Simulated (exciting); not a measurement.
# O K-edge absorption of LiLuO2, all-electron BSE, part 2 of 3

Aim: the O K absorption edge of LiLuO2 with the electron–hole interaction treated explicitly, and what each term of the kernel does.

exciting sodium; X-ray absorption, core-level Bethe-Salpeter equation, exchange and statically screened direct term, Tamm-Dancoff, all-electron LAPW+lo LDA.

So far. Step 3 (A richer basis for the empty states): Against the first ground state the total energy moves by -10 meV an atom and the gap by -0.02 eV.

**4. Screening, kernels and BSE for O atom 3**

The absorber has 1 Li at 2.17 Å, 1 Lu at 2.17 Å, 1 Li at 2.17 Å, 1 Lu at 2.17 Å, 1 Lu at 2.23 Å and 1 Li at 2.75 Å (distorted octahedral, site symmetry 2mm).

input.xml

```
<input>
  <title>LiLuO2</title>
  <structure speciespath="." autormt="false" epslat="1.0e-5">
    <crystal>
      <basevect>-4.0719960822 4.0719960822 9.4070864287</basevect>
      <basevect>4.0719960822 -4.0719960822 9.4070864287</basevect>
      <basevect>4.0719960822 4.0719960822 -9.4070864287</basevect>
    </crystal>
    <species speciesfile="Lu.xml" rmt="2.240">
      <atom coord="0.7500000000 0.2500000000 0.5000000000"/>
      <atom coord="0.0000000000 0.0000000000 0.0000000000"/>
    </species>
    <species speciesfile="O.xml" rmt="1.738">
      <atom coord="0.9738813000 0.4738813000 0.5000000000"/>
      <atom coord="0.5261187000 0.0261187000 0.5000000000"/>
      <atom coord="0.2238813000 0.2238813000 0.0000000000"/>
      <atom coord="0.7761187000 0.7761187000 0.0000000000"/>
    </species>
    <species speciesfile="Li.xml" rmt="2.240">
      <atom coord="0.5000000000 0.5000000000 0.0000000000"/>
      <atom coord="0.2500000000 0.7500000000 0.5000000000"/>
    </species>
  </structure>
  <groundstate do="skip" xctype="LDA_PW" ngridk="3 3 5" rgkmax="6.5" gmaxvr="14" nempty="8" swidth="0.001" maxscl="100" epsengy="1e-5"/>
  <xs xstype="BSE" ngridk="3 3 4" ngridq="3 3 4" vkloff="0.097 0.273 0.493" rgkmax="6.5" nempty="46" gqmax="3" lmaxapwwf="5" lmaxemat="2" broad="0.01654" tevout="true">
    <energywindow intv="18.081 19.698" points="439"/>
    <screening screentype="full" nempty="71"/>
    <BSE xas="true" xasspecies="2" xasatom="1" xasedge="K" bsetype="singlet" nstlxas="1 42"/>
    <qpointset>
      <qpoint>0 0 0</qpoint>
    </qpointset>
    <plan>
      <doonly task="xsgeneigvec"/>
      <doonly task="writepmatxs"/>
      <doonly task="scrgeneigvec"/>
      <doonly task="scrwritepmat"/>
      <doonly task="screen"/>
      <doonly task="scrcoulint"/>
      <doonly task="exccoulint"/>
    </plan>
  </xs>
</input>
```

input.xml for the last start (plan only)

```
  <plan>
    <doonly task="bse"/>
  </plan>
```

Started as:

```
$ OMP_NUM_THREADS=1 mpirun -n 4 exciting
$ OMP_NUM_THREADS=4 exciting
```

Numbers of over 12 decimals in the logs are rounded to 6 here.

Log:

```text
| EXCITING SODIUM started for task xsgeneigvec ( 301)                          =
One-shot GS runs for BSE calculations
One-shot GS runs for k+qmt/2 grids
Info(xsgeneigvec): Generating eigenvectors for Q-point      1
Info(xsgeneigvec): Generation of eigenvectors finished
| EXCITING SODIUM started for task writepmatxs ( 320)                          =
Info(writepmatxs): Momentum matrix elements finished
| EXCITING SODIUM started for task scrgeneigvec ( 401)                         =
One-shot GS runs for BSE calculations
One-shot GS runs for k+qmt/2 grids
Info(xsgeneigvec): Generating eigenvectors for Q-point      1
Using screening GS parameters.
Info(xsgeneigvec): Generation of eigenvectors finished
| EXCITING SODIUM started for task scrwritepmat ( 420)                         =
Info(writepmatxs): Momentum matrix elements finished
Info(scrwritepmat): Momentum matrix elements for screening finished
| EXCITING SODIUM started for task screen ( 430)                               =
Info(screenlauncher): Calculating screening for unshifted q-grid.
Info(screenlauncher): Number of q points:      14
Info(screenlauncher): lowest (partially)  unoccupied state:     41
Info(screenlauncher): highest (partially) occupied state  :     40
Info(screenlauncher): number of occupied states considered:   40
Info(screenlauncher): number of unoccupied states considered:   72
Info(screenlauncher): Starting loop over q-points
Info(screenlauncher): Screening for unshifted q-grid finished
Info(screenlauncher): Screening finished
| EXCITING SODIUM started for task scrcoulint ( 440)                           =
Info(scrcoulintlauncher): Setting up screened Coulomb interaction matrix W.
Info(scrcoulintlauncher): Using momentum transfer vectors from list :   1 to  1
Info(scrcoulintlauncher): Calculating screened Coulomb interaction matrix W
Info(scrcoulintlauncher): Momentum transfer list index: iqmt=  1
Info(scrcoulintlauncher): Momentum transfer: vqmtl=   0.000   0.000   0.000
Info(scrcoulintlauncher): Calculating RR block of W
Info(scrcoulint): Inspecting occupations...
Info(setranges_modxs): Number of non-reduced k-points:       36
Info(setranges_modxs): Number of states considered:       87
Info(setranges_modxs): Number of (partially) occupied states:        2
Info(setranges_modxs): Highest (partially) occupied states:       40
Info(setranges_modxs): Number of (partially) unoccupied states:       47
Info(setranges_modxs): Lowest (partially) unoccupied states:       41
Info(scrcoulint): Selecting transitions...
Info(select_transitions): Inspecting transitions in the  band interval:
  lowest occupied state:   1
  highest occupied state:   2
  lowest unoccupied state:  41
  highest unoccupied state:  82
  Opening gap with a scissor of:      0.000/H      0.000/eV
Info(select_transitions): Number of participating transitions:    3024
Info(scrcoulint): Size of file SCCLI will be about     0.070025 GB
Info(scrcoulint): Using q-grid
Info(scrcoulint): Number of reduced q-points:     14
Info(scrcoulint): Number of non-reduced q-points:     36
Info(scrcoulint): Calculating W(G1,G2,qr) fourier coefficients
Info(scrcoulint): Calculating W matrix elements
Info(scrcoulintlauncher): Screened coulomb interaction finished for iqmt=   1
| EXCITING SODIUM started for task exccoulint ( 441)                           =
Info(exccoulintlauncher): Setting up exchange interaction matrix V.
Info(exccoulintlauncher): Using momentum transfer vectors from list :   1 to  1
Info(exccoulintlauncher):Calculating exchange interaction matrix V
Info(exccoulintlauncher): Momentum transfer list index: iqmt=  1
Info(exccoulintlauncher): Momentum transfer: vqmtl=   0.000   0.000   0.000
Info(exccoulintlauncher): Calculating RR block of V
Info(exccoulint): Inspecting occupations...
Info(setranges_modxs): Number of non-reduced k-points:       36
Info(setranges_modxs): Number of states considered:       87
Info(setranges_modxs): Number of (partially) occupied states:        2
Info(setranges_modxs): Highest (partially) occupied states:       40
Info(setranges_modxs): Number of (partially) unoccupied states:       47
Info(setranges_modxs): Lowest (partially) unoccupied states:       41
Info(exccoulint): Selecting transitions...
Info(select_transitions): Inspecting transitions in the  band interval:
  lowest occupied state:   1
  highest occupied state:   2
  lowest unoccupied state:  41
  highest unoccupied state:  82
  Opening gap with a scissor of:      0.000/H      0.000/eV
Info(select_transitions): Number of participating transitions:    3024
Info(exccoulint): Size of file EXCLI will be about     0.070025 GB
Info(exccoulint): Generating plane wave matrix elements for momentum transfer iqmt=   1
  Timing (in seconds)	   :     433.605
Info(exccoulint): Generating V matrix elements
Info(exccoulint): Zeroing Coulomb potential at G+qmt index:  1
Info(exccoulintlauncher): Exchange interaction finished for iqmt=   1
| EXCITING SODIUM started for task bse ( 445)                                  =
Info(bselauncher): Init time:    1.452615
Info(bselauncher): Setting up and diagonalizing BSE Hamiltonian.
Info(bselauncher): Using momentum transfer vectors from list :   1 to  1
Info(bselauncher): Distributing qmt-points over   1 processes.
Info(bselauncher): BSE type: singlet
Info(bselauncher): Momentum transfer list index: iqmt=  1
Info(bselauncher): Momentum transfer: vqmtl=   0.000   0.000   0.000
Info(bse): Inspecting occupations...
Info(setranges_modxs): Number of non-reduced k-points:       36
Info(setranges_modxs): Number of states considered:       87
Info(setranges_modxs): Number of (partially) occupied states:        2
Info(setranges_modxs): Highest (partially) occupied states:       40
Info(setranges_modxs): Number of (partially) unoccupied states:       47
Info(setranges_modxs): Lowest (partially) unoccupied states:       41
Info(select_transitions): Inspecting transitions in the  band interval:
  lowest occupied state:   1
  highest occupied state:   2
  lowest unoccupied state:  41
  highest unoccupied state:  82
  Opening gap with a scissor of:      0.000/H      0.000/eV
Info(select_transitions): Number of participating transitions:    3024
Info(bse): Selecting transitions...
Info(bse):bsegap (eV):   504.230222
Info(bse): Assembling BSE matrix
  RR/RA blocks of global BSE-Hamiltonian:
  Size of the Hamiltonian:    3024
  Number of k-points:      36
  Distributing matrix to   1 processes
  Local matrix shape   3024 x  3024
Info(bse): max local RAM needed for BSE matrices ~     0.136265 GB
Info(setup_bse_block): Setting up RR part of hamiltonian
Info(setup_bse_block): Singlet spin state
Info(bse): Diagonalizing RR Hamiltonian (TDA)
Info(bse): Invoking Lapack routine ZHEEVR
      3024 eigen solutions found in the interval:
         i1=       1 i2=    3024
Info(bse): Writing excition energies and oscillator strengths to text file.
Info(makespectrum_dist): Making spectrum using formula for coupling with time reversed AR basis.
Info(makespectrum_dist): Using formalism for vanishing momentum transfer.
Info(writederived): Writing quantities derived from the macroscopic dielectric function.
Info(bselauncher): Spectrum finished for iqmt=  1
Info(bselauncher): All done for BSE type singlet
```

The job ended after 44 min (4 MPI ranks of Arm Neoverse V1, shared host).

Wall time by task: xsgeneigvec 17 s, writepmatxs 9.6 s, scrgeneigvec 13 s, scrwritepmat 7.7 s, screen 20 min, scrcoulint 15 min, exccoulint 7.4 min, bse 17 s.

The O K spectrum of O atom 3 (energy from the Kohn–Sham onset, core level to the lowest empty state found on the meshes used, 504.01 eV; the ground-state mesh sets it, and the shifted mesh has its lowest transition 0.22 eV above it; Im ε scaled to the maximum of the singlet run; cut below the end of the band set):

| E (eV) | isotropic | ε ⊥ c | ε ∥ c |
| --- | --- | --- | --- |
| -4.0 | 0.02 | 0.02 | 0.02 |
| -3.0 | 0.04 | 0.03 | 0.04 |
| -2.0 | 0.08 | 0.07 | 0.09 |
| -1.0 | 0.30 | 0.27 | 0.36 |
| 0.0 | 0.88 | 0.76 | 1.12 |
| 1.0 | 0.37 | 0.39 | 0.33 |
| 2.0 | 0.27 | 0.27 | 0.27 |
| 3.0 | 0.23 | 0.22 | 0.23 |
| 4.0 | 0.26 | 0.25 | 0.28 |
| 5.0 | 0.46 | 0.44 | 0.50 |
| 6.0 | 0.42 | 0.48 | 0.29 |
| 7.0 | 0.24 | 0.28 | 0.17 |
| 8.0 | 0.24 | 0.29 | 0.14 |
| 9.0 | 0.16 | 0.18 | 0.12 |
| 10.0 | 0.12 | 0.13 | 0.12 |
| 11.0 | 0.10 | 0.10 | 0.09 |
| 12.0 | 0.09 | 0.09 | 0.09 |
| 13.0 | 0.09 | 0.08 | 0.10 |
| 14.0 | 0.08 | 0.06 | 0.11 |
| 15.0 | 0.08 | 0.07 | 0.08 |
| 16.0 | 0.08 | 0.07 | 0.09 |
| 17.0 | 0.07 | 0.06 | 0.09 |
| 18.0 | 0.08 | 0.06 | 0.12 |
| 19.0 | 0.07 | 0.05 | 0.10 |
| 20.0 | 0.08 | 0.06 | 0.12 |
| 21.0 | 0.11 | 0.09 | 0.14 |

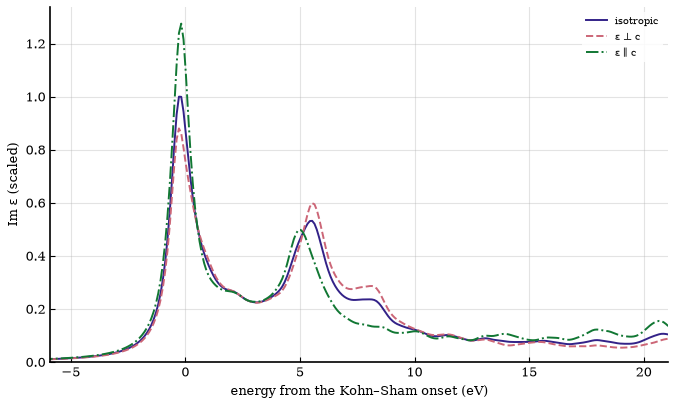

The O K edge of O atom 3.

Maxima (height): -0.3 eV (1.00) and 5.5 eV (0.53).

The Hamiltonian has 3024 rows. The lowest groups of eigenvalues and the brightest ones, on the scale above (the program counts from the shifted mesh's onset, 0.22 eV higher). Core spinors bring spin-forbidden partners, so dark means forbidden by spin or by symmetry, and the shifted mesh splits states that symmetry would keep together:

| energy (eV) | states within 10 meV | relative strength |
| --- | --- | --- |
| -0.573 | 2 | 0.11 |
| -0.362 | 1 | dark |
| -0.313 | 2 | 1.00 |
| -0.292 | 1 | 0.32 |
| -0.250 | 1 | dark |
| -0.204 | 1 | 0.94 |
| -0.001 | 2 | 0.14 |
| 0.183 | 1 | 0.29 |
| 4.926 | 3 | 0.11 |
| 5.672 | 2 | 0.12 |

**5. Independent particles**

Edit input.xml of step 4 so:

```diff
@@ -27,3 +27,3 @@
     <screening screentype="full" nempty="71"/>
-    <BSE xas="true" xasspecies="2" xasatom="1" xasedge="K" bsetype="singlet" nstlxas="1 42"/>
+    <BSE xas="true" xasspecies="2" xasatom="1" xasedge="K" bsetype="IP" nstlxas="1 42"/>
     <qpointset>
@@ -32,9 +32,3 @@
     <plan>
-      <doonly task="xsgeneigvec"/>
-      <doonly task="writepmatxs"/>
-      <doonly task="scrgeneigvec"/>
-      <doonly task="scrwritepmat"/>
-      <doonly task="screen"/>
-      <doonly task="scrcoulint"/>
-      <doonly task="exccoulint"/>
+      <doonly task="bse"/>
     </plan>
```

Started as:

```
$ OMP_NUM_THREADS=4 exciting
```

Log:

```text
| EXCITING SODIUM started for task bse ( 445)                                  =
Info(bselauncher): Init time:    1.455332
Info(bselauncher): Setting up and diagonalizing BSE Hamiltonian.
Info(bselauncher): Using momentum transfer vectors from list :   1 to  1
Info(bselauncher): Distributing qmt-points over   1 processes.
Info(bselauncher): BSE type: IP
Info(bselauncher): Momentum transfer list index: iqmt=  1
Info(bselauncher): Momentum transfer: vqmtl=   0.000   0.000   0.000
Info(bse): Inspecting occupations...
Info(setranges_modxs): Number of non-reduced k-points:       36
[...]
highest unoccupied state:  82
  Opening gap with a scissor of:      0.000/H      0.000/eV
Info(select_transitions): Number of participating transitions:    3024
Info(bse): Selecting transitions...
Info(bse):bsegap (eV):   504.230222
Info(bse): IP requested, nothing much to do
Info(bse): Writing excition energies and oscillator strengths to text file.
Info(makespectrum_dist): Making spectrum using formula for coupling with time reversed AR basis.
Info(makespectrum_dist): Using formalism for vanishing momentum transfer.
Info(writederived): Writing quantities derived from the macroscopic dielectric function.
Info(bselauncher): Spectrum finished for iqmt=  1
Info(bselauncher): All done for BSE type IP
```

It took 3 s on 4 threads.

Maxima (height): 1.9 eV (0.37), 3.0 eV (0.38), 7.4 eV (0.46), 9.3 eV (0.42) and 13.8 eV (0.15); 1 lower ones aren't listed. The spectrum differs from the singlet run by 81 % r.m.s. Moving the earlier curve by +2.5 eV leaves 41 %. The highest maximum lies at 7.4 eV (0.46), against -0.3 eV (1.00).

**6. Exchange alone**

Edit input.xml of step 5 so:

```diff
@@ -27,3 +27,3 @@
     <screening screentype="full" nempty="71"/>
-    <BSE xas="true" xasspecies="2" xasatom="1" xasedge="K" bsetype="IP" nstlxas="1 42"/>
+    <BSE xas="true" xasspecies="2" xasatom="1" xasedge="K" bsetype="RPA" nstlxas="1 42"/>
     <qpointset>
```

Started as:

```
$ OMP_NUM_THREADS=4 exciting
```

Log:

```text
| EXCITING SODIUM started for task bse ( 445)                                  =
Info(bselauncher): Init time:    1.461029
Info(bselauncher): Setting up and diagonalizing BSE Hamiltonian.
Info(bselauncher): Using momentum transfer vectors from list :   1 to  1
Info(bselauncher): Distributing qmt-points over   1 processes.
Info(bselauncher): BSE type: RPA
Info(bselauncher): Momentum transfer list index: iqmt=  1
Info(bselauncher): Momentum transfer: vqmtl=   0.000   0.000   0.000
Info(bse): Inspecting occupations...
Info(setranges_modxs): Number of non-reduced k-points:       36
[...]
Info(setup_bse_block): Setting up RR part of hamiltonian
Info(setup_bse_block): Using RPA approximation
Info(bse): Diagonalizing RR Hamiltonian (TDA)
Info(bse): Invoking Lapack routine ZHEEVR
      3024 eigen solutions found in the interval:
         i1=       1 i2=    3024
Info(bse): Writing excition energies and oscillator strengths to text file.
Info(makespectrum_dist): Making spectrum using formula for coupling with time reversed AR basis.
Info(makespectrum_dist): Using formalism for vanishing momentum transfer.
Info(writederived): Writing quantities derived from the macroscopic dielectric function.
Info(bselauncher): Spectrum finished for iqmt=  1
Info(bselauncher): All done for BSE type RPA
```

Wall time 20 s (4 threads).

Maxima (height): 1.9 eV (0.35), 3.1 eV (0.37), 7.4 eV (0.45), 9.4 eV (0.43) and 13.8 eV (0.15); 1 lower ones aren't listed. The spectrum differs from the independent-particle run by 3 % r.m.s.

**7. Broadening**

Changed against the first singlet run: half width (eV) from 0.45 to 1.35.

Edit input.xml of step 6 so:

```diff
@@ -24,6 +24,6 @@
   <groundstate do="skip" xctype="LDA_PW" ngridk="3 3 5" rgkmax="6.5" gmaxvr="14" nempty="8" swidth="0.001" maxscl="100" epsengy="1e-5"/>
-  <xs xstype="BSE" ngridk="3 3 4" ngridq="3 3 4" vkloff="0.097 0.273 0.493" rgkmax="6.5" nempty="46" gqmax="3" lmaxapwwf="5" lmaxemat="2" broad="0.01654" tevout="true">
+  <xs xstype="BSE" ngridk="3 3 4" ngridq="3 3 4" vkloff="0.097 0.273 0.493" rgkmax="6.5" nempty="46" gqmax="3" lmaxapwwf="5" lmaxemat="2" broad="0.04961" tevout="true">
     <energywindow intv="18.081 19.698" points="439"/>
     <screening screentype="full" nempty="71"/>
-    <BSE xas="true" xasspecies="2" xasatom="1" xasedge="K" bsetype="RPA" nstlxas="1 42"/>
+    <BSE xas="true" xasspecies="2" xasatom="1" xasedge="K" bsetype="singlet" nstlxas="1 42"/>
     <qpointset>
```

Started as:

```
$ OMP_NUM_THREADS=4 exciting
```

Log:

```text
| EXCITING SODIUM started for task bse ( 445)                                  =
Info(bselauncher): Init time:    1.463448
Info(bselauncher): Setting up and diagonalizing BSE Hamiltonian.
Info(bselauncher): Using momentum transfer vectors from list :   1 to  1
Info(bselauncher): Distributing qmt-points over   1 processes.
Info(bselauncher): BSE type: singlet
Info(bselauncher): Momentum transfer list index: iqmt=  1
Info(bselauncher): Momentum transfer: vqmtl=   0.000   0.000   0.000
Info(bse): Inspecting occupations...
[...]
Info(setup_bse_block): Setting up RR part of hamiltonian
Info(setup_bse_block): Singlet spin state
Info(bse): Diagonalizing RR Hamiltonian (TDA)
Info(bse): Invoking Lapack routine ZHEEVR
      3024 eigen solutions found in the interval:
         i1=       1 i2=    3024
Info(bse): Writing excition energies and oscillator strengths to text file.
Info(makespectrum_dist): Making spectrum using formula for coupling with time reversed AR basis.
Info(makespectrum_dist): Using formalism for vanishing momentum transfer.
Info(writederived): Writing quantities derived from the macroscopic dielectric function.
Info(bselauncher): Spectrum finished for iqmt=  1
Info(bselauncher): All done for BSE type singlet
```

It took 18 s on 4 threads.

Against the singlet run the r.m.s. difference is 36 %. The highest maximum lies at -0.1 eV (0.45), against -0.3 eV (1.00). Only the width of each line changes; the area stays. A table step wider than the lines misses their tops.

| E (eV) | first run | this run |
| --- | --- | --- |
| -10.0 | 0.00 | 0.01 |
| -9.0 | 0.01 | 0.02 |
| -8.0 | 0.01 | 0.02 |
| -7.0 | 0.01 | 0.02 |
| -6.0 | 0.01 | 0.03 |
| -5.0 | 0.01 | 0.04 |
| -4.0 | 0.02 | 0.06 |
| -3.0 | 0.04 | 0.09 |
| -2.0 | 0.08 | 0.17 |
| -1.0 | 0.30 | 0.32 |
| 0.0 | 0.88 | 0.45 |
| 1.0 | 0.37 | 0.37 |
| 2.0 | 0.27 | 0.29 |
| 3.0 | 0.23 | 0.27 |
| 4.0 | 0.26 | 0.29 |
| 5.0 | 0.46 | 0.34 |
| 6.0 | 0.42 | 0.32 |
| 7.0 | 0.24 | 0.26 |
| 8.0 | 0.24 | 0.22 |
| 9.0 | 0.16 | 0.17 |
| 10.0 | 0.12 | 0.14 |
| 11.0 | 0.10 | 0.12 |
| 12.0 | 0.09 | 0.10 |
| 13.0 | 0.09 | 0.09 |
| 14.0 | 0.08 | 0.09 |
| 15.0 | 0.08 | 0.08 |
| 16.0 | 0.08 | 0.08 |
| 17.0 | 0.07 | 0.08 |
| 18.0 | 0.08 | 0.08 |
| 19.0 | 0.07 | 0.08 |
| 20.0 | 0.08 | 0.08 |
| 21.0 | 0.11 | 0.09 |

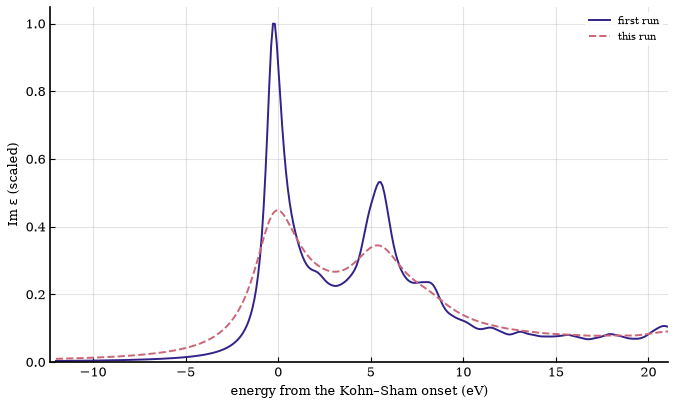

This run beside the first singlet run.

[end of part 2 of 3]

[Banner, clock and machine lines of the logs are left out without a mark of their own.]

[Logs are printed without paths, hosts, clocks, repeated set-up lines and the standing remarks that a program may print on its own settings, such as how far it seeks lower states.]

[Hosts, paths, dates, database ids (printed as entryN), source tags and the programs' standing remarks are cut or masked in the printed files.]
